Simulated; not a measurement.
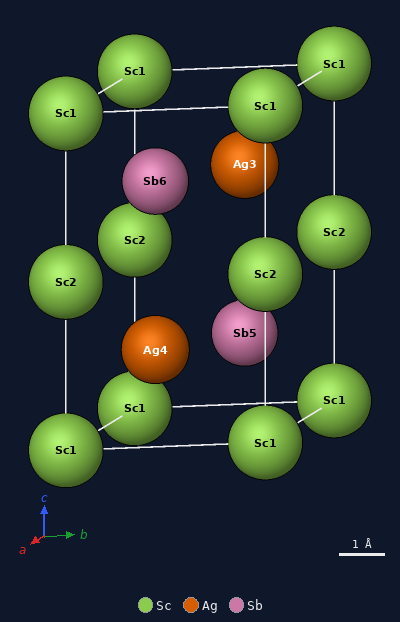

*The structure as given in the input (spheres-only view of the cell of the calculation, seen slightly off an axis; atoms are numbered from 1 in the order of the input). An atom can appear more than once, as a periodic image.*

# ScAgSb: geometry relaxation (part 1 of 2)

- system: ScAgSb (P6₃/mmc, 6 atoms in the cell)
- method: DFT PBE, scalar-relativistic, plane waves, PAW, no spin polarisation

The structure derives from an entry of the Crystallography Open Database. It belongs to a series of runs on one base structure; here: Eu -> Sc on all its sites, cell and atoms relaxed. Figures and captions count atoms from 1; the log counts them from 0 in places.

**Output**
```
Engine: dft, aarch64-unknown-linux-gnu
Pseudopotentials: kind: paw
Pseudopotential: Sc, paw, valence charge 11, recommended cutoff 420 eV (normal), Sc.paw
Pseudopotential: Ag, paw, valence charge 19, recommended cutoff 420 eV (normal), Ag.paw
Pseudopotential: Sb, paw, valence charge 15, recommended cutoff 420 eV (normal), Sb.paw
Functional definition: PBE
  parameter kappa = 0.804
  parameter beta = 0.06672455060314922
  exchange = pbe_x(kappa = kappa, mu = beta*pi^2/3)
  correlation = pbe_c(beta = beta)
Crystal: 6 atoms, lattice volume = 143.929 Å³
Basis set: ecut = 420 eV, 2841 PW (Γ), exchange–correlation on 64×64×108 points (8 copies of the dense FFT grid, shifted against one another)
Bands: 54, of which v1, the nominal top of the filled ones, is band 45 counted from 1 (44 counted from 0)
Symmetry: 24 space group operations
Space group: P63/mmc (ITA 194), of the structure as read, at distance tolerance 5.2e-5 Å
k-points: 36 of 324
Non-local potential: Sc, projectors of the file, l = 0: 3, l = 1: 2, l = 2: 3, l = 3: 1
Non-local potential: Ag, projectors of the file, l = 0: 3, l = 1: 2, l = 2: 2, l = 3: 1
Non-local potential: Sb, projectors of the file, l = 0: 2, l = 1: 2, l = 2: 2, l = 3: 2
PAW form: soft (Blöchl's): semilocal exchange-correlation on the pseudo side does not see the compensation charge
PAW one-centre angular grid: Sc, 590 points (default); XC on 64 Gauss nodes
PAW one-centre angular grid: Ag, 590 points (default); XC on 64 Gauss nodes
PAW one-centre angular grid: Sb, 590 points (default); XC on 64 Gauss nodes
Initial density: superposition of atomic densities (neutral atoms: chi_scale 0, normalization atom), corrected by the library's trained network
Initial wavefunctions: pseudopotential atomic-orbital guess
Functional: x = pbe(κ = 0.804, μ = 0.2195149727645171), c = pbe(β = 0.06672455060314922)
SCF iter   1: F=—  HF=-32423.747759 eV  |F-HF|=—  |Δ(HF+E_count)|=         —  Δρ=3.42e-3  dr2=2.32e-2  ethr=1.77e-3  ⟨swp⟩=6.2  Hψ=6770  notcnv=0
preconditioner: auto → Kerker (q_TF=auto, 2.523 Å⁻¹)  [metal: Δε(μ)=0.017 eV  Ē_g=6.145 eV  σ=0.050 eV  W_gap=0.19  n_scr=36 (ndim 8)  ℏωp=19.1 eV  f_vac=0.000  D(μ)=5.98/eV (n_scr^D=42)]
SCF iter   2: F=—  HF=-32423.745435 eV  |F-HF|=—  |Δ(HF+E_count)|=   2.32e-3  Δρ=1.98e-3  dr2=9.75e-3  ethr=2.58e-5  ⟨swp⟩=2.0  Hψ=2661  notcnv=0
SCF iter   3: F=—  HF=-32423.743793 eV  |F-HF|=—  |Δ(HF+E_count)|=   1.64e-3  Δρ=5.18e-4  dr2=9.07e-4  ethr=1.08e-5  ⟨swp⟩=2.0  Hψ=2066  notcnv=0
SCF iter   4: F=—  HF=-32423.743585 eV  |F-HF|=—  |Δ(HF+E_count)|=   2.08e-4  Δρ=2.27e-4  dr2=9.50e-5  ethr=1.01e-6  ⟨swp⟩=2.0  Hψ=2480  notcnv=0
SCF iter   5: F=—  HF=-32423.743547 eV  |F-HF|=—  |Δ(HF+E_count)|=   3.83e-5  Δρ=6.44e-5  dr2=6.32e-6  ethr=1.06e-7  ⟨swp⟩=2.0  Hψ=2544  notcnv=0
SCF iter   6: F=—  HF=-32423.743548 eV  |F-HF|=—  |Δ(HF+E_count)|=   4.74e-7  Δρ=1.63e-5  dr2=4.70e-7  ethr=7.02e-9  ⟨swp⟩=2.0  Hψ=2472  notcnv=0
SCF iter   7: F=-32423.743548 eV  HF=-32423.743548 eV  |F-HF|=1.22e-9  |Δ(HF+E_count)|=   1.25e-7  Δρ=4.11e-6  dr2=2.48e-8  ethr=1.11e-10  ⟨swp⟩=8.7  Hψ=7223  notcnv=0
SCF 1 converged in 7 iterations: F = -32423.743548 eV  dr2 = 2.48e-8
  greatest PAW one-centre occupation: 1.000 electrons in one spin orbital (limit 2), on the Ag atom at site 3 (counted from 0), in its partial waves of l = 0
relax step   1: F+E_penalty+E_count = -32423.74354771 eV  Δ(F+E_penalty+E_count) = +0.000e0 eV  max|allowed force component| = 6.014e-17 eV/Å  Δτ_max = 0.0000 Å  P = -3.272 GPa  Ω = 143.929 Å³  (7 SCF iters, dr2 threshold 1.00e-7 eV, accepted)
Crystal: 6 atoms, lattice volume = 136.120 Å³
Basis set: ecut = 420 eV, 2695 PW (Γ), exchange–correlation on 64×64×108 points (8 copies of the dense FFT grid, shifted against one another)
Initial density: handed on by an earlier stage of this run
Initial wavefunctions: those handed on with the density
iter 1 solved again at ethr=1.97e-4 eV; its pass at ethr=3.10e-3 eV (dr2=1.77e-1 eV) is discarded
SCF iter   1: F=—  HF=-32424.052596 eV  |F-HF|=—  |Δ(HF+E_count)|=         —  Δρ=7.32e-3  dr2=1.79e-1  ethr=1.97e-4  ⟨swp⟩=1.0  Hψ=8544  notcnv=0
preconditioner: auto → Kerker (q_TF=auto, 2.547 Å⁻¹)  [metal: Δε(μ)=0.033 eV  Ē_g=6.172 eV  σ=0.050 eV  W_gap=0.34  n_scr=36 (ndim 8)  ℏωp=19.6 eV  f_vac=0.000  D(μ)=4.65/eV (n_scr^D=34)]
SCF iter   2: F=—  HF=-32424.026552 eV  |F-HF|=—  |Δ(HF+E_count)|=   2.60e-2  Δρ=3.70e-3  dr2=5.53e-2  ethr=1.97e-4  ⟨swp⟩=2.0  Hψ=2337  notcnv=0
SCF iter   3: F=—  HF=-32424.014211 eV  |F-HF|=—  |Δ(HF+E_count)|=   1.23e-2  Δρ=1.01e-3  dr2=4.05e-3  ethr=6.14e-5  ⟨swp⟩=2.1  Hψ=2470  notcnv=0
SCF iter   4: F=—  HF=-32424.013291 eV  |F-HF|=—  |Δ(HF+E_count)|=   9.21e-4  Δρ=3.48e-4  dr2=2.00e-4  ethr=4.50e-6  ⟨swp⟩=2.0  Hψ=2644  notcnv=0  defer=1
SCF iter   5: F=—  HF=-32424.013236 eV  |F-HF|=—  |Δ(HF+E_count)|=   5.48e-5  Δρ=9.77e-5  dr2=1.64e-5  ethr=2.22e-7  ⟨swp⟩=2.0  Hψ=2568  notcnv=0  defer=3
SCF iter   6: F=—  HF=-32424.013235 eV  |F-HF|=—  |Δ(HF+E_count)|=   6.62e-7  Δρ=2.32e-5  dr2=1.14e-6  ethr=1.83e-8  ⟨swp⟩=2.0  Hψ=2649  notcnv=0  defer=3
SCF iter   7: F=-32424.013235 eV  HF=-32424.013235 eV  |F-HF|=9.69e-8  |Δ(HF+E_count)|=   1.23e-7  Δρ=7.75e-6  dr2=1.57e-7  ethr=6.67e-10  ⟨swp⟩=7.7  Hψ=7323  notcnv=0
SCF 2 converged in 7 iterations: F = -32424.013235 eV  dr2 = 1.57e-7
relax step   2: F+E_penalty+E_count = -32424.01323486 eV  Δ(F+E_penalty+E_count) = -2.697e-1 eV  max|allowed force component| = 9.406e-17 eV/Å  Δτ_max = 0.0000 Å  P = -0.782 GPa  Ω = 136.120 Å³  energy of the carried Pulay correction = +2.039e-3 eV  (7 SCF iters, dr2 threshold 6.00e-7 eV, accepted)
Crystal: 6 atoms, lattice volume = 132.085 Å³
Basis set: ecut = 420 eV, 2573 PW (Γ), exchange–correlation on 64×64×108 points (8 copies of the dense FFT grid, shifted against one another)
iter 1 solved again at ethr=8.35e-5 eV; its pass at ethr=3.10e-3 eV (dr2=7.52e-2 eV) is discarded
SCF iter   1: F=—  HF=-32424.246713 eV  |F-HF|=—  |Δ(HF+E_count)|=         —  Δρ=4.76e-3  dr2=7.54e-2  ethr=8.35e-5  ⟨swp⟩=2.0  Hψ=8679  notcnv=0
preconditioner: auto → Resta (q_TF=auto, 2.559 Å⁻¹)  ε∞=10.9  [insulator: Δε(μ)=0.064 eV  Ē_g=6.326 eV  σ=0.050 eV  W_gap=0.53  n_scr=34 (ndim 8)  ℏωp=19.9 eV  f_vac=0.000  D(μ)=3.62/eV (n_scr^D=22)  ε∞_Penn≈10.9]
SCF iter   2: F=—  HF=-32424.235139 eV  |F-HF|=—  |Δ(HF+E_count)|=   1.16e-2  Δρ=2.57e-3  dr2=2.35e-2  ethr=8.35e-5  ⟨swp⟩=2.0  Hψ=2289  notcnv=0
preconditioner: auto → Kerker (q_TF=auto, 2.559 Å⁻¹)  [metal: Δε(μ)=0.021 eV  Ē_g=6.376 eV  σ=0.050 eV  W_gap=0.22  n_scr=34 (ndim 8)  ℏωp=19.9 eV  f_vac=0.000  D(μ)=3.41/eV (n_scr^D=22)]
SCF iter   3: F=—  HF=-32424.229449 eV  |F-HF|=—  |Δ(HF+E_count)|=   5.69e-3  Δρ=5.08e-4  dr2=6.93e-4  ethr=2.61e-5  ⟨swp⟩=2.0  Hψ=2371  notcnv=0
SCF iter   4: F=—  HF=-32424.229286 eV  |F-HF|=—  |Δ(HF+E_count)|=   1.62e-4  Δρ=1.96e-4  dr2=5.86e-5  ethr=7.70e-7  ⟨swp⟩=2.0  Hψ=2622  notcnv=0
SCF iter   5: F=—  HF=-32424.229302 eV  |F-HF|=—  |Δ(HF+E_count)|=   1.54e-5  Δρ=5.67e-5  dr2=5.21e-6  ethr=6.51e-8  ⟨swp⟩=2.0  Hψ=2498  notcnv=0
SCF iter   6: F=-32424.229302 eV  HF=-32424.229302 eV  |F-HF|=7.15e-8  |Δ(HF+E_count)|=   2.34e-7  Δρ=1.15e-5  dr2=2.46e-7  ethr=6.67e-10  ⟨swp⟩=7.1  Hψ=7980  notcnv=0
SCF 3 converged in 6 iterations: F = -32424.229302 eV  dr2 = 2.46e-7
relax step   3: F+E_penalty+E_count = -32424.22930151 eV  Δ(F+E_penalty+E_count) = -2.161e-1 eV  max|allowed force component| = 1.511e-16 eV/Å  Δτ_max = 0.0000 Å  P = -0.023 GPa  Ω = 132.085 Å³  energy of the carried Pulay correction = +3.017e-3 eV  (6 SCF iters, dr2 threshold 6.00e-7 eV, accepted)
Crystal: 6 atoms, lattice volume = 128.854 Å³
Basis set: ecut = 420 eV, 2561 PW (Γ), exchange–correlation on 64×64×108 points (8 copies of the dense FFT grid, shifted against one another)
iter 1 solved again at ethr=1.02e-4 eV; its pass at ethr=3.10e-3 eV (dr2=9.17e-2 eV) is discarded
SCF iter   1: F=—  HF=-32424.358643 eV  |F-HF|=—  |Δ(HF+E_count)|=         —  Δρ=5.56e-3  dr2=9.16e-2  ethr=1.02e-4  ⟨swp⟩=2.0  Hψ=8855  notcnv=0
preconditioner: auto → Kerker (q_TF=auto, 2.570 Å⁻¹)  [metal: Δε(μ)=0.028 eV  Ē_g=6.362 eV  σ=0.050 eV  W_gap=0.29  n_scr=34 (ndim 8)  ℏωp=20.2 eV  f_vac=0.000  D(μ)=4.12/eV (n_scr^D=22)]
SCF iter   2: F=—  HF=-32424.346232 eV  |F-HF|=—  |Δ(HF+E_count)|=   1.24e-2  Δρ=3.21e-3  dr2=3.45e-2  ethr=1.02e-4  ⟨swp⟩=2.0  Hψ=2238  notcnv=0
SCF iter   3: F=—  HF=-32424.338104 eV  |F-HF|=—  |Δ(HF+E_count)|=   8.13e-3  Δρ=6.21e-4  dr2=9.65e-4  ethr=3.84e-5  ⟨swp⟩=2.0  Hψ=2360  notcnv=0
SCF iter   4: F=—  HF=-32424.337885 eV  |F-HF|=—  |Δ(HF+E_count)|=   2.19e-4  Δρ=2.53e-4  dr2=8.46e-5  ethr=1.07e-6  ⟨swp⟩=2.0  Hψ=2705  notcnv=0
SCF iter   5: F=—  HF=-32424.337907 eV  |F-HF|=—  |Δ(HF+E_count)|=   2.15e-5  Δρ=8.23e-5  dr2=1.03e-5  ethr=9.40e-8  ⟨swp⟩=2.8  Hψ=3526  notcnv=0
SCF iter   6: F=-32424.337906 eV  HF=-32424.337906 eV  |F-HF|=1.39e-7  |Δ(HF+E_count)|=   5.75e-7  Δρ=1.65e-5  dr2=4.72e-7  ethr=6.67e-10  ⟨swp⟩=4.2  Hψ=7812  notcnv=0
SCF 4 converged in 6 iterations: F = -32424.337906 eV  dr2 = 4.72e-7
relax step   4: F+E_penalty+E_count = -32424.33790606 eV  Δ(F+E_penalty+E_count) = -1.086e-1 eV  max|allowed force component| = 1.025e-16 eV/Å  Δτ_max = 0.0000 Å  P = +0.735 GPa  Ω = 128.854 Å³  energy of the carried Pulay correction = +3.775e-3 eV  (6 SCF iters, dr2 threshold 6.00e-7 eV, accepted)
Crystal: 6 atoms, lattice volume = 129.640 Å³
Basis set: ecut = 420 eV, 2525 PW (Γ), exchange–correlation on 64×64×108 points (8 copies of the dense FFT grid, shifted against one another)
iter 1 solved again at ethr=5.45e-6 eV; its pass at ethr=3.10e-3 eV (dr2=4.91e-3 eV) is discarded
SCF iter   1: F=—  HF=-32424.346071 eV  |F-HF|=—  |Δ(HF+E_count)|=         —  Δρ=1.73e-3  dr2=4.90e-3  ethr=5.45e-6  ⟨swp⟩=1.3  Hψ=9605  notcnv=0
preconditioner: auto → Kerker (q_TF=auto, 2.567 Å⁻¹)  [metal: Δε(μ)=0.014 eV  Ē_g=6.414 eV  σ=0.050 eV  W_gap=0.15  n_scr=34 (ndim 8)  ℏωp=20.1 eV  f_vac=0.000  D(μ)=5.24/eV (n_scr^D=40)]
SCF iter   2: F=—  HF=-32424.345208 eV  |F-HF|=—  |Δ(HF+E_count)|=   8.63e-4  Δρ=8.89e-4  dr2=1.37e-3  ethr=5.45e-6  ⟨swp⟩=2.0  Hψ=2173  notcnv=0
SCF iter   3: F=—  HF=-32424.344883 eV  |F-HF|=—  |Δ(HF+E_count)|=   3.25e-4  Δρ=2.49e-4  dr2=1.39e-4  ethr=1.52e-6  ⟨swp⟩=2.1  Hψ=2226  notcnv=0
SCF iter   4: F=—  HF=-32424.344855 eV  |F-HF|=—  |Δ(HF+E_count)|=   2.75e-5  Δρ=7.66e-5  dr2=9.82e-6  ethr=1.55e-7  ⟨swp⟩=2.0  Hψ=2549  notcnv=0
SCF iter   5: F=—  HF=-32424.344854 eV  |F-HF|=—  |Δ(HF+E_count)|=   1.44e-6  Δρ=2.17e-5  dr2=6.10e-7  ethr=1.09e-8  ⟨swp⟩=2.0  Hψ=2558  notcnv=0
SCF iter   6: F=-32424.344853 eV  HF=-32424.344854 eV  |F-HF|=9.99e-9  |Δ(HF+E_count)|=   1.88e-8  Δρ=5.07e-6  dr2=3.97e-8  ethr=6.67e-10  ⟨swp⟩=4.9  Hψ=6653  notcnv=0
SCF 5 converged in 6 iterations: F = -32424.344853 eV  dr2 = 3.97e-8
relax step   5: F+E_penalty+E_count = -32424.34485350 eV  Δ(F+E_penalty+E_count) = -6.947e-3 eV  max|allowed force component| = 1.295e-16 eV/Å  Δτ_max = 0.0000 Å  P = -0.023 GPa  Ω = 129.640 Å³  energy of the carried Pulay correction = +3.459e-3 eV  (6 SCF iters, dr2 threshold 6.00e-7 eV, accepted)
Crystal: 6 atoms, lattice volume = 129.679 Å³
Basis set: ecut = 420 eV, 2537 PW (Γ), exchange–correlation on 64×64×108 points (8 copies of the dense FFT grid, shifted against one another)
iter 1 solved again at ethr=1.97e-7 eV; its pass at ethr=3.10e-3 eV (dr2=1.77e-4 eV) is discarded
SCF iter   1: F=—  HF=-32424.345200 eV  |F-HF|=—  |Δ(HF+E_count)|=         —  Δρ=2.58e-4  dr2=1.33e-4  ethr=1.97e-7  ⟨swp⟩=2.8  Hψ=8567  notcnv=0
preconditioner: auto → Kerker (q_TF=auto, 2.567 Å⁻¹)  [metal: Δε(μ)=0.030 eV  Ē_g=6.389 eV  σ=0.050 eV  W_gap=0.32  n_scr=34 (ndim 8)  ℏωp=20.1 eV  f_vac=0.000  D(μ)=4.85/eV (n_scr^D=34)]
SCF iter   2: F=—  HF=-32424.345183 eV  |F-HF|=—  |Δ(HF+E_count)|=   1.70e-5  Δρ=1.55e-4  dr2=5.44e-5  ethr=1.47e-7  ⟨swp⟩=1.0  Hψ=1944  notcnv=0
SCF iter   3: F=—  HF=-32424.345189 eV  |F-HF|=—  |Δ(HF+E_count)|=   6.55e-6  Δρ=2.95e-5  dr2=1.74e-6  ethr=6.05e-8  ⟨swp⟩=2.0  Hψ=2297  notcnv=0
SCF iter   4: F=—  HF=-32424.345181 eV  |F-HF|=—  |Δ(HF+E_count)|=   8.02e-6  Δρ=1.31e-5  dr2=2.53e-7  ethr=1.93e-9  ⟨swp⟩=2.0  Hψ=2560  notcnv=0
iter 5 did not close the SCF: its close was put off for the readings that it lacked (scf_convergence_deferred on its scf_iter line)
SCF iter   5: F=-32424.345181 eV  HF=-32424.345181 eV  |F-HF|=1.21e-9  |Δ(HF+E_count)|=   3.47e-8  Δρ=4.24e-6  dr2=2.18e-8  ethr=2.82e-10  ⟨swp⟩=2.0  Hψ=3266  notcnv=0
SCF iter   6: F=-32424.345181 eV  HF=-32424.345181 eV  |F-HF|=2.76e-10  |Δ(HF+E_count)|=   2.93e-9  Δρ=8.43e-7  dr2=1.19e-9  ethr=2.43e-11  ⟨swp⟩=2.2  Hψ=6365  notcnv=0
SCF 6 converged in 6 iterations: F = -32424.345181 eV  dr2 = 1.19e-9
relax step   6: F+E_penalty+E_count = -32424.34518128 eV  Δ(F+E_penalty+E_count) = -3.278e-4 eV  max|allowed force component| = 4.857e-17 eV/Å  Δτ_max = 0.0000 Å  P = -0.010 GPa  Ω = 129.679 Å³  energy of the carried Pulay correction = +3.460e-3 eV  (6 SCF iters, dr2 threshold 4.54e-8 eV, accepted)
Basis set: ecut = 420 eV, 2537 PW (Γ), exchange–correlation on 64×64×90 points (8 copies of the dense FFT grid, shifted against one another)
Initial wavefunctions: pseudopotential atomic-orbital guess (no wavefunctions were taken with the density)
iter 1 solved again at ethr=1.83e-7 eV; its pass at ethr=3.10e-3 eV (dr2=1.65e-4 eV) is discarded
SCF iter   1: F=—  HF=-32424.343186 eV  |F-HF|=—  |Δ(HF+E_count)|=         —  Δρ=2.04e-4  dr2=6.41e-6  ethr=1.83e-7  ⟨swp⟩=3.3  Hψ=11239  notcnv=0
preconditioner: auto → Kerker (q_TF=auto, 2.567 Å⁻¹)  [metal: Δε(μ)=0.029 eV  Ē_g=6.388 eV  σ=0.050 eV  W_gap=0.32  n_scr=34 (ndim 8)  ℏωp=20.1 eV  f_vac=0.000  D(μ)=4.86/eV (n_scr^D=34)]
SCF iter   2: F=—  HF=-32424.343223 eV  |F-HF|=—  |Δ(HF+E_count)|=   3.65e-5  Δρ=1.06e-4  dr2=1.81e-6  ethr=7.12e-9  ⟨swp⟩=2.0  Hψ=2514  notcnv=0
SCF iter   3: F=—  HF=-32424.343230 eV  |F-HF|=—  |Δ(HF+E_count)|=   7.70e-6  Δρ=1.35e-5  dr2=4.69e-8  ethr=2.01e-9  ⟨swp⟩=2.0  Hψ=3350  notcnv=0
SCF iter   4: F=—  HF=-32424.343231 eV  |F-HF|=—  |Δ(HF+E_count)|=   8.82e-8  Δρ=2.02e-6  dr2=4.77e-9  ethr=5.21e-11  ⟨swp⟩=2.0  Hψ=3549  notcnv=0
iter 5 did not close the SCF: its close was put off for the readings that it lacked (scf_convergence_deferred on its scf_iter line)
SCF iter   5: F=-32424.343231 eV  HF=-32424.343231 eV  |F-HF|=1.02e-10  |Δ(HF+E_count)|=  4.15e-10  Δρ=3.07e-7  dr2=1.74e-10  ethr=5.30e-12  ⟨swp⟩=2.0  Hψ=2610  notcnv=0
SCF iter   6: F=-32424.343231 eV  HF=-32424.343231 eV  |F-HF|=1.46e-11  |Δ(HF+E_count)|=  3.64e-11  Δρ=9.02e-8  dr2=1.58e-11  ethr=1.00e-12  ⟨swp⟩=3.0  Hψ=6349  notcnv=0
SCF 7 converged in 6 iterations: F = -32424.343231 eV  dr2 = 1.58e-11
relax step   7: F+E_penalty+E_count = -32424.34323058 eV  Δ(F+E_penalty+E_count) = +1.951e-3 eV  max|allowed force component| = 2.236e-17 eV/Å  Δτ_max = 0.0000 Å  P = -0.029 GPa  Ω = 129.679 Å³  stress off target by 4.33e-2 GPa  SCF on the basis re-selected at this cell (its energy is not comparable with the rows above)  (6 SCF iters)
```

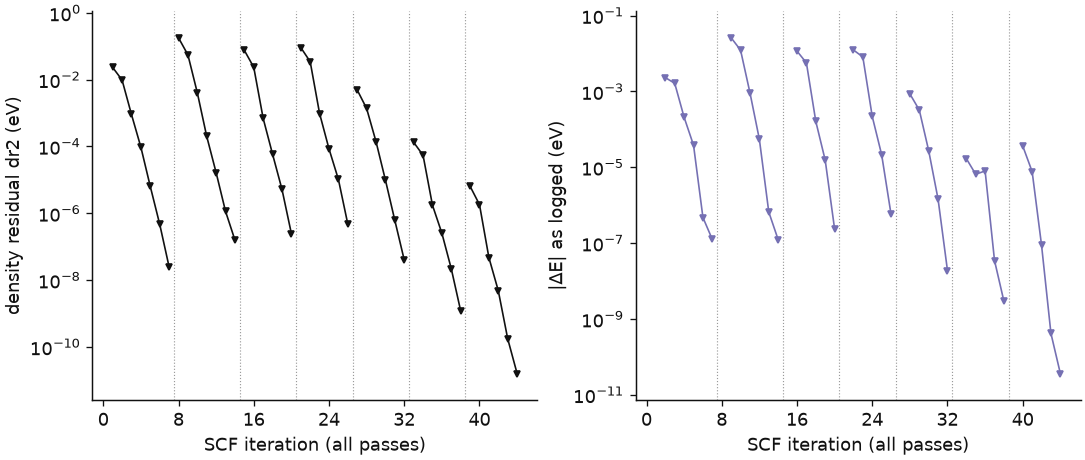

*Convergence of the self-consistent field: density residual dr2 and size of the energy change against the SCF iteration. The dotted lines part the SCF passes of the relaxation: geometry steps, rejected trials and re-solves on a re-selected basis.*

The 7 passes take 6 to 7 iterations each, 44 in all.

Run time: the PBE cell relaxation behind this (6 atoms in its input) took 17 s of wall time on 8 threads of Arm Neoverse V2, with a peak memory of 0.81 GiB. Command: `dft run input.yaml --threads 8 --pin off --max-ram 14336MiB --backend cpu --events-out ev --progress --plain --runs-dir out`. The host was shared, so the time is rough. The program was a development build.
